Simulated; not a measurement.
# Be vacancy in BeH₂: how the atoms around it move

A Be vacancy in BeH₂, a crystal with space group Ibam: neutral, in a supercell of 107 atoms whose total spin moment was set to 2 μB. The atoms were relaxed with r²SCAN.

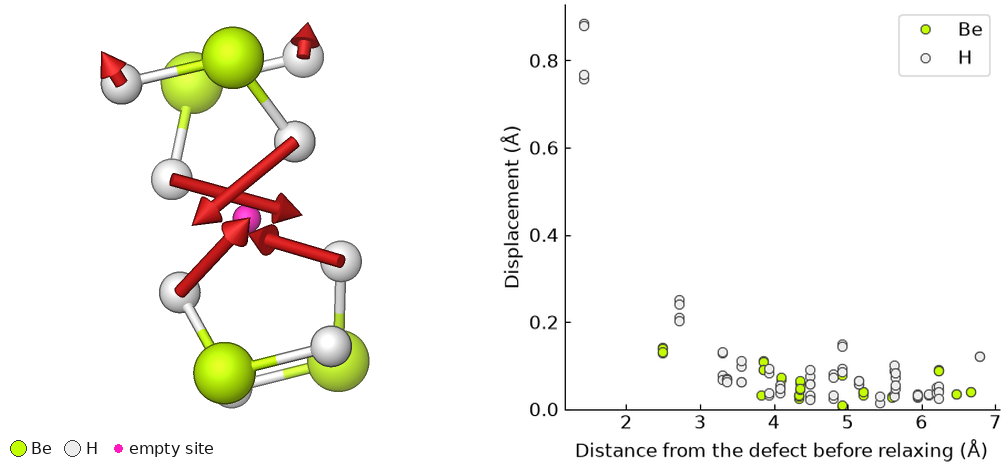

Left: the surroundings of the defect before relaxing, with arrows 2 times as long as the displacements. Right: how far each atom moves.

The nearest neighbours of the empty site are four H. Their distance from it shrinks from 1.43 to 1.25 Å on average. Most of their motion is sideways: the closest two of them approach each other from 2.18 to 0.96 Å. The largest displacement is 0.88 Å; beyond 3.8 Å, half the shortest distance between a defect and its periodic image, no atom moves by more than 0.15 Å.

Cost of the run (relaxation of atoms, r2SCAN, spin-polarised, Be35H72, 107 atoms, k-mesh 1×1×1, cutoff 500 eV): 4.5 min of wall time on 4 threads of Arm Neoverse V2, shared host.
